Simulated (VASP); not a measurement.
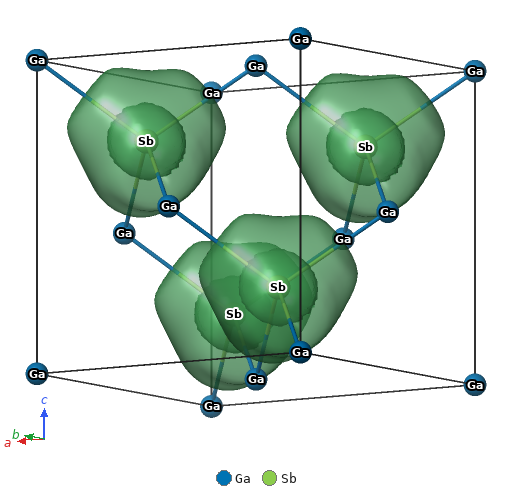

*GaSb. Isosurface of the electron localisation function at 0.65 (green), seen at an oblique angle. Core shells and regions of very low density are left out. Sticks mark near contacts.*

Space group F-43m; computed pressure about 2 GPa in this cell.

Theory: Kohn-Sham DFT of a periodic cell, PBE, VASP PAW PBE potentials, recommended (VASP 6.6.1).

Core electrons are frozen (PAW), and the valence fields are smoothed inside the atomic spheres.

What do the ELF domains correspond to?

The ELF exceeds this value in four regions wrapped around Sb (the valence shell of each), counted in one cell of 8 atoms. Any copies at cell faces, edges or corners count once.

Values along the shortest contacts:
Ga–Sb (2.65 Å): the ELF peaks at about 0.85 between the atoms, as expected for localised, covalent bonding.

Run time: the PBE single point behind this (2 atoms in its input) needed 6.7 s of wall time on one MPI rank of Intel Xeon 6975P-C (Granite Rapids). Launch command: `mpirun -np 1 vasp_std > vasp.out`. The host was shared with other jobs, which can slow a run.
